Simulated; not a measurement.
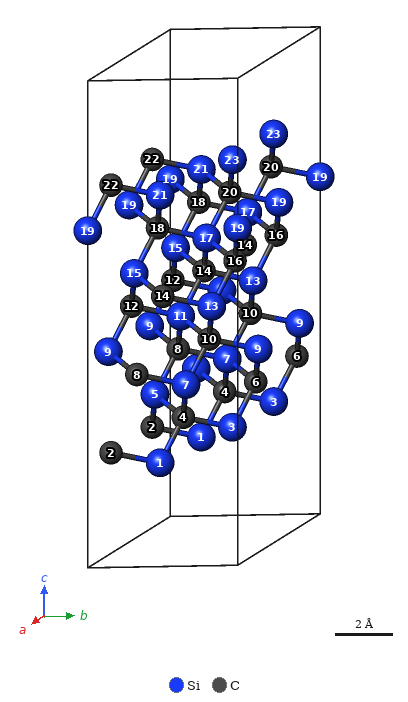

The input geometry (ball-and-stick view of the 2 × 1 repeat of the cell, with the vacuum cut short, seen slightly off an axis; atoms are numbered from 1 in the order of the input). An atom can appear more than once, as a periodic image. Near neighbours in the periodic cell (some may lie outside the picture): Si has 2 C at 1.88 Å; C has 3 Si at 1.88 Å; Si has 3 C at 1.88 Å; C has 4 Si at 1.88 Å; Si has 4 C at 1.88 Å.

## Si12C11: geometry relaxation (part 1 of 3)

System: Si12C11 (slab, 23 atoms in the cell).
Method: DFT PBE, scalar-relativistic, plane waves, PAW, no spin polarisation.

The structure derives from an entry of the Crystallography Open Database. The input holds or restrains some coordinates. Forces given for the steps count only the free coordinates. It belongs to a series of runs on one base structure; here: clean surface, atoms relaxed. Figures and captions count atoms from 1; the log counts them from 0 in places.

The input:
```yaml
crystal:
  lattice:
    - [4.348, 0.0, 0.0]
    - [-2.174, 4.86121178, 0.0]
    - [0.0, 0.0, 30.6946661219]
  atoms:
    - { symbol: Si, position: [0.7, 0.4, 0.3257895023] }
    - { symbol: C, position: [0.8, 0.1, 0.3416268211] }
    - { symbol: Si, position: [0.4, 0.8, 0.35746414] }
    - { symbol: C, position: [0.5, 0.5, 0.3733014588] }
    - { symbol: Si, position: [0.1, 0.2, 0.3891387776] }
    - { symbol: C, position: [0.2, 0.9, 0.4049760964] }
    - { symbol: Si, position: [0.8, 0.6, 0.4208134152] }
    - { symbol: C, position: [0.9, 0.3, 0.4366507247] }
    - { symbol: Si, position: [0.5, 0.0, 0.4524880435] }
    - { symbol: C, position: [0.6, 0.7, 0.4683253624] }
    - { symbol: Si, position: [0.2, 0.4, 0.4841626812] }
    - { symbol: C, position: [0.3, 0.1, 0.5] }
    - { symbol: Si, position: [0.9, 0.8, 0.5158373188] }
    - { symbol: C, position: [0.0, 0.5, 0.5316746376] }
    - { symbol: Si, position: [0.6, 0.2, 0.5475119565] }
    - { symbol: C, position: [0.7, 0.9, 0.5633492753] }
    - { symbol: Si, position: [0.3, 0.6, 0.5791865848] }
    - { symbol: C, position: [0.4, 0.3, 0.5950239036] }
    - { symbol: Si, position: [0.0, 0.0, 0.6108612224] }
    - { symbol: C, position: [0.1, 0.7, 0.6266985412] }
    - { symbol: Si, position: [0.7, 0.4, 0.64253586] }
    - { symbol: C, position: [0.8, 0.1, 0.6583731789] }
    - { symbol: Si, position: [0.4, 0.8, 0.6742104977] }
basis:
  ecutwfc: 420.0
  fft_grid_basis: typed
kpoints:
  mp_grid: { grid: [7, 5, 1] }
hamiltonian:
  xc: pbe
  pseudopotentials: { kind: paw }
scf:
  occupations: { method: gaussian, width: 0.1 }
output:
  forces: true
  eigenvalues: true
efield:
  axis: 3
  dipole_correction: true
  ramp_width: 0.04
relax:
  adjacent_minimum: "off"
  f_tol: 0.04
  max_steps: 40
  constraints: [{ sites: [0, 1, 2, 3, 4, 5, 6, 7, 8, 9, 10] }]
```

Hardware: 4 threads of Intel Xeon (Sapphire Rapids), 32 GiB of memory available, shared host.

Launch command:
```bash
dft run input.yaml --threads 4 --pin off --max-ram 8847MiB --backend cpu --events-out ev --progress --plain --runs-dir out
```

Output:
```
Engine: dft, x86_64-unknown-linux-gnu
Pseudopotentials: kind: paw
Pseudopotential: Si, paw, valence charge 4, recommended cutoff 420 eV (normal), Si.paw
Pseudopotential: C, paw, valence charge 4, recommended cutoff 420 eV (normal), C.paw
Functional definition: PBE
  parameter kappa = 0.804
  parameter beta = 0.06672455060314922
  exchange = pbe_x(kappa = kappa, mu = beta*pi^2/3)
  correlation = pbe_c(beta = beta)
Crystal: 23 atoms, lattice volume = 648.779 Å³
Basis set: ecut = 420 eV, 12649 PW (Γ), exchange–correlation on 60×72×432 points (8 copies of the dense FFT grid, shifted against one another)
Bands: 69, of which v1, the nominal top of the filled ones, is band 46 counted from 1 (45 counted from 0)
Symmetry: 1 space group operations
k-points: 18 of 35 (time reversal used)
Non-local potential: Si, projectors of the file, l = 0: 2, l = 1: 2, l = 2: 2
Non-local potential: C, projectors of the file, l = 0: 2, l = 1: 2, l = 2: 1
PAW form: soft (Blöchl's): semilocal exchange-correlation on the pseudo side does not see the compensation charge
PAW one-centre angular grid: Si, 110 points (default); XC on 64 Gauss nodes
PAW one-centre angular grid: C, 110 points (default); XC on 64 Gauss nodes
Initial density: superposition of atomic densities (neutral atoms: chi_scale 0, normalization atom), corrected by the library's trained network
Initial wavefunctions: pseudopotential atomic-orbital guess
Functional: x = pbe(κ = 0.804, μ = 0.2195149727645171), c = pbe(β = 0.06672455060314922)
SCF iter   1: F=—  HF=-10385.426348 eV  |F-HF|=—  |Δ(HF+E_count)|=         —  Δρ=4.43e-3  dr2=4.14e-1  ethr=1.77e-3  p=0.000 e·Å  D=1.03e-13 V/Å  ΔV_dip=-0.00 eV  dr2_dipole=2.40e-4  V_vac-E_F(+/−)=5.13/5.13 eV  ⟨swp⟩=9.6  Hψ=7758  notcnv=0  defer=181
efield: sawtooth ramp at fractional position 0.9800 (placed from the atoms, in the widest stretch of the axis that holds none; the zero of the levels goes with the place), width 0.0400; the density the first Hamiltonian is built on has a dipole p = 0.000 e·Å; the dipole correction subtracts the counter field D = 1.03e-13 V/Å, which shifts the + side's vacuum level by -0.00 eV against the − side's; the planar-averaged density in the ramp window peaks in size at 4.3e-7 e/Å³
preconditioner: auto → LDOS  [insulator: Δε(μ)=0.198 eV  Ē_g=10.851 eV  σ=0.100 eV  W_gap=0.84  n_scr=92 (ndim 8)  ℏωp=14.0 eV  f_vac=0.547  D(μ)=0.77/eV (n_scr^D=4)  ε∞_Penn≈2.7  β→1.0]
SCF iter   2: F=—  HF=-10385.413565 eV  |F-HF|=—  |Δ(HF+E_count)|=   1.28e-2  Δρ=2.56e-3  dr2=1.97e-1  ethr=4.50e-4  p=-0.002 e·Å  D=-4.46e-4 V/Å  ΔV_dip=0.01 eV  dr2_dipole=1.32e-5  V_vac-E_F(+/−)=5.02/5.01 eV  ⟨swp⟩=3.4  Hψ=2370  notcnv=0  defer=282
SCF iter   3: F=—  HF=-10385.390559 eV  |F-HF|=—  |Δ(HF+E_count)|=   2.30e-2  Δρ=8.22e-4  dr2=2.52e-2  ethr=2.14e-4  p=-0.001 e·Å  D=-1.76e-4 V/Å  ΔV_dip=0.01 eV  dr2_dipole=7.62e-5  V_vac-E_F(+/−)=5.12/5.12 eV  ⟨swp⟩=2.5  Hψ=1673  notcnv=0  defer=282
SCF iter   4: F=—  HF=-10385.387398 eV  |F-HF|=—  |Δ(HF+E_count)|=   3.16e-3  Δρ=4.11e-4  dr2=3.65e-3  ethr=2.74e-5  p=-0.002 e·Å  D=-4.53e-4 V/Å  ΔV_dip=0.01 eV  dr2_dipole=4.83e-6  V_vac-E_F(+/−)=5.14/5.12 eV  ⟨swp⟩=2.3  Hψ=2014  notcnv=0  defer=274
SCF iter   5: F=—  HF=-10385.386812 eV  |F-HF|=—  |Δ(HF+E_count)|=   5.86e-4  Δρ=8.39e-5  dr2=6.21e-5  ethr=3.97e-6  p=-0.002 e·Å  D=-5.58e-4 V/Å  ΔV_dip=0.02 eV  dr2_dipole=4.30e-8  V_vac-E_F(+/−)=5.13/5.12 eV  ⟨swp⟩=2.2  Hψ=1883  notcnv=0  defer=272
SCF iter   6: F=-10385.386859 eV  HF=-10385.386852 eV  |F-HF|=6.96e-6  |Δ(HF+E_count)|=   3.98e-5  Δρ=3.62e-5  dr2=9.20e-6  ethr=4.35e-8  p=-0.002 e·Å  D=-5.45e-4 V/Å  ΔV_dip=0.02 eV  dr2_dipole=9.65e-10  V_vac-E_F(+/−)=5.13/5.12 eV  ⟨swp⟩=31.5  Hψ=11151  notcnv=0
SCF 1 converged in 6 iterations: F = -10385.386859 eV  dr2 = 9.20e-6
  greatest PAW one-centre occupation: 0.662 electrons in one spin orbital (limit 2), on the Si atom at site 0 (counted from 0), in its partial waves of l = 0
relax step   1: F+E_penalty+E_count = -10385.38685884 eV  Δ(F+E_penalty+E_count) = +0.000e0 eV  max|allowed force component| = 2.124e0 eV/Å  Δτ_max = 0.0000 Å  (6 SCF iters, dr2 threshold 4.00e-5 eV, accepted)
Initial density: handed on by an earlier stage of this run
Initial wavefunctions: those handed on with the density
iter 1 solved again at ethr=3.41e-4 eV; its pass at ethr=3.10e-3 eV (dr2=3.14e-1 eV) is discarded
SCF iter   1: F=—  HF=-10385.955757 eV  |F-HF|=—  |Δ(HF+E_count)|=         —  Δρ=5.03e-3  dr2=3.21e-1  ethr=3.41e-4  p=-0.002 e·Å  D=-5.45e-4 V/Å  ΔV_dip=0.02 eV  dr2_dipole=1.57e-2  V_vac-E_F(+/−)=5.13/5.11 eV  ⟨swp⟩=1.9  Hψ=4405  notcnv=0  defer=278
efield: sawtooth ramp at fractional position 0.9800 (handed on by an earlier solve), width 0.0400; the density the first Hamiltonian is built on has a dipole p = -0.002 e·Å; the dipole correction subtracts the counter field D = -5.45e-4 V/Å, which shifts the + side's vacuum level by +0.02 eV against the − side's; the planar-averaged density in the ramp window peaks in size at 6.7e-8 e/Å³
preconditioner: auto → LDOS  [insulator: Δε(μ)=0.207 eV  Ē_g=10.818 eV  σ=0.100 eV  W_gap=0.85  n_scr=92 (ndim 8)  ℏωp=14.0 eV  f_vac=0.547  D(μ)=0.65/eV (n_scr^D=4)  ε∞_Penn≈2.7  β→1.0]
SCF iter   2: F=—  HF=-10385.935880 eV  |F-HF|=—  |Δ(HF+E_count)|=   1.99e-2  Δρ=3.56e-3  dr2=2.20e-1  ethr=3.41e-4  p=0.056 e·Å  D=1.55e-2 V/Å  ΔV_dip=-0.48 eV  dr2_dipole=2.27e-7  V_vac-E_F(+/−)=4.63/5.11 eV  ⟨swp⟩=3.0  Hψ=1882  notcnv=0  defer=278
SCF iter   3: F=—  HF=-10385.896592 eV  |F-HF|=—  |Δ(HF+E_count)|=   3.93e-2  Δρ=6.85e-4  dr2=8.76e-3  ethr=2.39e-4  p=0.028 e·Å  D=7.78e-3 V/Å  ΔV_dip=-0.24 eV  dr2_dipole=2.55e-3  V_vac-E_F(+/−)=4.87/5.11 eV  ⟨swp⟩=2.2  Hψ=1654  notcnv=0  defer=278
SCF iter   4: F=—  HF=-10385.895767 eV  |F-HF|=—  |Δ(HF+E_count)|=   8.26e-4  Δρ=2.77e-4  dr2=3.02e-3  ethr=9.52e-6  p=0.032 e·Å  D=9.05e-3 V/Å  ΔV_dip=-0.28 eV  dr2_dipole=1.19e-3  V_vac-E_F(+/−)=4.83/5.11 eV  ⟨swp⟩=2.3  Hψ=2132  notcnv=0  defer=280
SCF iter   5: F=—  HF=-10385.895552 eV  |F-HF|=—  |Δ(HF+E_count)|=   2.15e-4  Δρ=1.11e-4  dr2=1.24e-3  ethr=3.29e-6  p=0.035 e·Å  D=9.63e-3 V/Å  ΔV_dip=-0.30 eV  dr2_dipole=6.19e-4  V_vac-E_F(+/−)=4.82/5.11 eV  ⟨swp⟩=2.1  Hψ=1416  notcnv=0  defer=280
SCF iter   6: F=—  HF=-10385.895465 eV  |F-HF|=—  |Δ(HF+E_count)|=   8.68e-5  Δρ=7.41e-5  dr2=3.58e-4  ethr=1.34e-6  p=0.036 e·Å  D=1.01e-2 V/Å  ΔV_dip=-0.31 eV  dr2_dipole=1.94e-4  V_vac-E_F(+/−)=4.81/5.12 eV  ⟨swp⟩=2.2  Hψ=1309  notcnv=0  defer=280
SCF iter   7: F=-10385.895439 eV  HF=-10385.895444 eV  |F-HF|=4.54e-6  |Δ(HF+E_count)|=   2.16e-5  Δρ=3.36e-5  dr2=1.73e-5  ethr=1.09e-7  p=0.038 e·Å  D=1.06e-2 V/Å  ΔV_dip=-0.33 eV  dr2_dipole=1.64e-6  V_vac-E_F(+/−)=4.79/5.12 eV  ⟨swp⟩=23.0  Hψ=9093  notcnv=0
SCF 2 converged in 7 iterations: F = -10385.895439 eV  dr2 = 1.73e-5
relax step   2: F+E_penalty+E_count = -10385.89543929 eV  Δ(F+E_penalty+E_count) = -5.086e-1 eV  max|allowed force component| = 1.807e0 eV/Å  Δτ_max = 0.1949 Å  (7 SCF iters, dr2 threshold 1.00e-4 eV, accepted)
iter 1 solved again at ethr=1.88e-4 eV; its pass at ethr=3.10e-3 eV (dr2=1.73e-1 eV) is discarded
SCF iter   1: F=—  HF=-10386.314780 eV  |F-HF|=—  |Δ(HF+E_count)|=         —  Δρ=4.16e-3  dr2=1.81e-1  ethr=1.88e-4  p=0.038 e·Å  D=1.06e-2 V/Å  ΔV_dip=-0.33 eV  dr2_dipole=1.71e-2  V_vac-E_F(+/−)=4.77/5.10 eV  ⟨swp⟩=2.2  Hψ=4973  notcnv=0  defer=280
efield: sawtooth ramp at fractional position 0.9800 (handed on by an earlier solve), width 0.0400; the density the first Hamiltonian is built on has a dipole p = 0.038 e·Å; the dipole correction subtracts the counter field D = 1.06e-2 V/Å, which shifts the + side's vacuum level by -0.33 eV against the − side's; the planar-averaged density in the ramp window peaks in size at 9.0e-8 e/Å³
preconditioner: auto → LDOS  [insulator: Δε(μ)=0.232 eV  Ē_g=10.807 eV  σ=0.100 eV  W_gap=0.89  n_scr=92 (ndim 8)  ℏωp=14.0 eV  f_vac=0.550  D(μ)=0.60/eV (n_scr^D=2)  ε∞_Penn≈2.7  β→1.0]
SCF iter   2: F=—  HF=-10386.321891 eV  |F-HF|=—  |Δ(HF+E_count)|=   7.11e-3  Δρ=3.26e-3  dr2=2.03e-1  ethr=1.88e-4  p=0.098 e·Å  D=2.74e-2 V/Å  ΔV_dip=-0.84 eV  dr2_dipole=1.34e-4  V_vac-E_F(+/−)=4.25/5.10 eV  ⟨swp⟩=3.1  Hψ=1876  notcnv=0  defer=280
SCF iter   3: F=—  HF=-10386.281949 eV  |F-HF|=—  |Δ(HF+E_count)|=   3.99e-2  Δρ=5.99e-4  dr2=1.12e-2  ethr=1.88e-4  p=0.064 e·Å  D=1.79e-2 V/Å  ΔV_dip=-0.55 eV  dr2_dipole=4.66e-3  V_vac-E_F(+/−)=4.55/5.10 eV  ⟨swp⟩=2.2  Hψ=1628  notcnv=0  defer=280
SCF iter   4: F=—  HF=-10386.281156 eV  |F-HF|=—  |Δ(HF+E_count)|=   7.93e-4  Δρ=2.74e-4  dr2=4.49e-3  ethr=1.22e-5  p=0.071 e·Å  D=1.98e-2 V/Å  ΔV_dip=-0.61 eV  dr2_dipole=1.66e-3  V_vac-E_F(+/−)=4.49/5.10 eV  ⟨swp⟩=2.2  Hψ=1946  notcnv=0  defer=284
SCF iter   5: F=—  HF=-10386.280779 eV  |F-HF|=—  |Δ(HF+E_count)|=   3.77e-4  Δρ=1.48e-4  dr2=1.83e-3  ethr=4.88e-6  p=0.073 e·Å  D=2.05e-2 V/Å  ΔV_dip=-0.63 eV  dr2_dipole=9.81e-4  V_vac-E_F(+/−)=4.47/5.10 eV  ⟨swp⟩=2.1  Hψ=1347  notcnv=0  defer=284
SCF iter   6: F=—  HF=-10386.280571 eV  |F-HF|=—  |Δ(HF+E_count)|=   2.08e-4  Δρ=9.70e-5  dr2=4.00e-4  ethr=1.99e-6  p=0.077 e·Å  D=2.15e-2 V/Å  ΔV_dip=-0.66 eV  dr2_dipole=1.91e-4  V_vac-E_F(+/−)=4.45/5.11 eV  ⟨swp⟩=2.4  Hψ=1599  notcnv=0  defer=284
SCF iter   7: F=-10386.280519 eV  HF=-10386.280523 eV  |F-HF|=4.09e-6  |Δ(HF+E_count)|=   4.81e-5  Δρ=3.72e-5  dr2=1.63e-5  ethr=1.09e-7  p=0.080 e·Å  D=2.23e-2 V/Å  ΔV_dip=-0.68 eV  dr2_dipole=3.00e-6  V_vac-E_F(+/−)=4.43/5.11 eV  ⟨swp⟩=23.1  Hψ=9863  notcnv=0
SCF 3 converged in 7 iterations: F = -10386.280519 eV  dr2 = 1.63e-5
relax step   3: F+E_penalty+E_count = -10386.28051856 eV  Δ(F+E_penalty+E_count) = -3.851e-1 eV  max|allowed force component| = 8.723e-1 eV/Å  Δτ_max = 0.1951 Å  (7 SCF iters, dr2 threshold 1.00e-4 eV, accepted)
iter 1 solved again at ethr=5.51e-4 eV; its pass at ethr=3.10e-3 eV (dr2=5.07e-1 eV) is discarded
SCF iter   1: F=—  HF=-10386.482648 eV  |F-HF|=—  |Δ(HF+E_count)|=         —  Δρ=8.57e-3  dr2=5.08e-1  ethr=5.51e-4  p=0.080 e·Å  D=2.23e-2 V/Å  ΔV_dip=-0.68 eV  dr2_dipole=2.84e-3  V_vac-E_F(+/−)=4.42/5.10 eV  ⟨swp⟩=1.1  Hψ=4869  notcnv=0  defer=281
efield: sawtooth ramp at fractional position 0.9800 (handed on by an earlier solve), width 0.0400; the density the first Hamiltonian is built on has a dipole p = 0.080 e·Å; the dipole correction subtracts the counter field D = 2.23e-2 V/Å, which shifts the + side's vacuum level by -0.68 eV against the − side's; the planar-averaged density in the ramp window peaks in size at 9.3e-8 e/Å³
preconditioner: auto → LDOS  [insulator: Δε(μ)=0.233 eV  Ē_g=10.798 eV  σ=0.100 eV  W_gap=0.89  n_scr=92 (ndim 8)  ℏωp=14.0 eV  f_vac=0.552  D(μ)=0.59/eV (n_scr^D=2)  ε∞_Penn≈2.7  β→1.0]
SCF iter   2: F=—  HF=-10386.480655 eV  |F-HF|=—  |Δ(HF+E_count)|=   1.99e-3  Δρ=5.61e-3  dr2=6.09e-1  ethr=5.51e-4  p=0.053 e·Å  D=1.47e-2 V/Å  ΔV_dip=-0.45 eV  dr2_dipole=8.81e-3  V_vac-E_F(+/−)=4.67/5.12 eV  ⟨swp⟩=4.1  Hψ=2657  notcnv=0  defer=281
SCF iter   3: F=—  HF=-10386.352390 eV  |F-HF|=—  |Δ(HF+E_count)|=   1.28e-1  Δρ=1.85e-3  dr2=1.39e-1  ethr=5.51e-4  p=0.084 e·Å  D=2.34e-2 V/Å  ΔV_dip=-0.72 eV  dr2_dipole=1.44e-3  V_vac-E_F(+/−)=4.39/5.11 eV  ⟨swp⟩=3.0  Hψ=2239  notcnv=0  defer=300
SCF iter   4: F=—  HF=-10386.330680 eV  |F-HF|=—  |Δ(HF+E_count)|=   2.17e-2  Δρ=5.26e-4  dr2=2.50e-3  ethr=1.51e-4  p=0.066 e·Å  D=1.85e-2 V/Å  ΔV_dip=-0.57 eV  dr2_dipole=1.68e-4  V_vac-E_F(+/−)=4.54/5.10 eV  ⟨swp⟩=2.0  Hψ=1341  notcnv=0  defer=300
SCF iter   5: F=—  HF=-10386.330255 eV  |F-HF|=—  |Δ(HF+E_count)|=   4.25e-4  Δρ=1.89e-4  dr2=3.31e-4  ethr=2.72e-6  p=0.070 e·Å  D=1.94e-2 V/Å  ΔV_dip=-0.60 eV  dr2_dipole=2.77e-5  V_vac-E_F(+/−)=4.51/5.10 eV  ⟨swp⟩=3.4  Hψ=2422  notcnv=0  defer=299
SCF iter   6: F=-10386.330186 eV  HF=-10386.330246 eV  |F-HF|=6.01e-5  |Δ(HF+E_count)|=   8.94e-6  Δρ=6.46e-5  dr2=5.93e-5  ethr=1.09e-7  p=0.070 e·Å  D=1.94e-2 V/Å  ΔV_dip=-0.60 eV  dr2_dipole=1.79e-5  V_vac-E_F(+/−)=4.51/5.10 eV  ⟨swp⟩=21.2  Hψ=9954  notcnv=0
SCF 4 converged in 6 iterations: F = -10386.330186 eV  dr2 = 5.93e-5
relax step   4: F+E_penalty+E_count = -10386.33018601 eV  Δ(F+E_penalty+E_count) = -4.967e-2 eV  max|allowed force component| = 5.037e-1 eV/Å  Δτ_max = 0.2000 Å  (6 SCF iters, dr2 threshold 1.00e-4 eV, accepted)
```

Timing: the PBE relaxation behind this (23 atoms in its input) took 2.7 min of wall time on 4 threads of Intel Xeon Platinum 8488C (Sapphire Rapids). The machine was shared, so the time is rough. The program was a development build.
